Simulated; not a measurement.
# Band structure of MoTe₂

Two layers of MoTe₂, with a = 3.417 Å in the plane. The plot shows bands calculated with the LDA functional and spin–orbit coupling (a plane-wave cutoff of 420 eV and 12 × 12 × 1 k-points). Dots are the computed points. Zero is the top of the valence band.

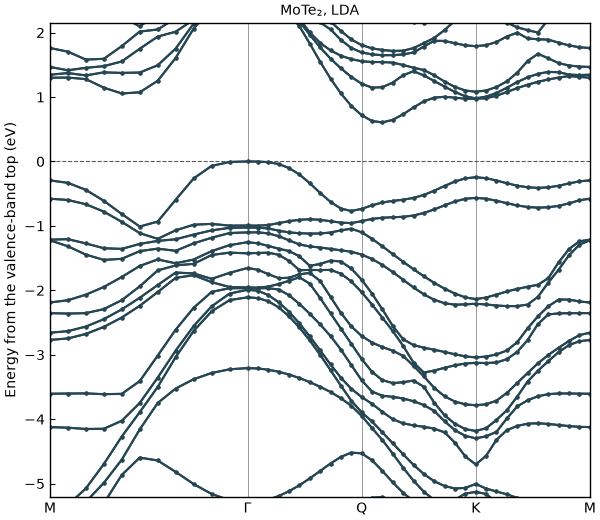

**Where on the path is the highest filled state?** At Γ.

**Where is the bottom of the conduction band?** Between Q and K (about 18 % of the way from Q).

**Is the gap on this path direct, and how large is it?** Indirect, 0.61 eV; the smallest vertical gap is 1.22 eV.

LDA as a rule gives too small a gap, so the measured one is probably larger.

Run time: 3.4 min on 4 threads of Intel Xeon at 2.50GHz (Skylake/Cascade Lake), shared host (SCF and bands, LDA+D3(BJ), spin-orbit, Te2Mo, 6 atoms, k-mesh 12×12×1, cutoff 420 eV).
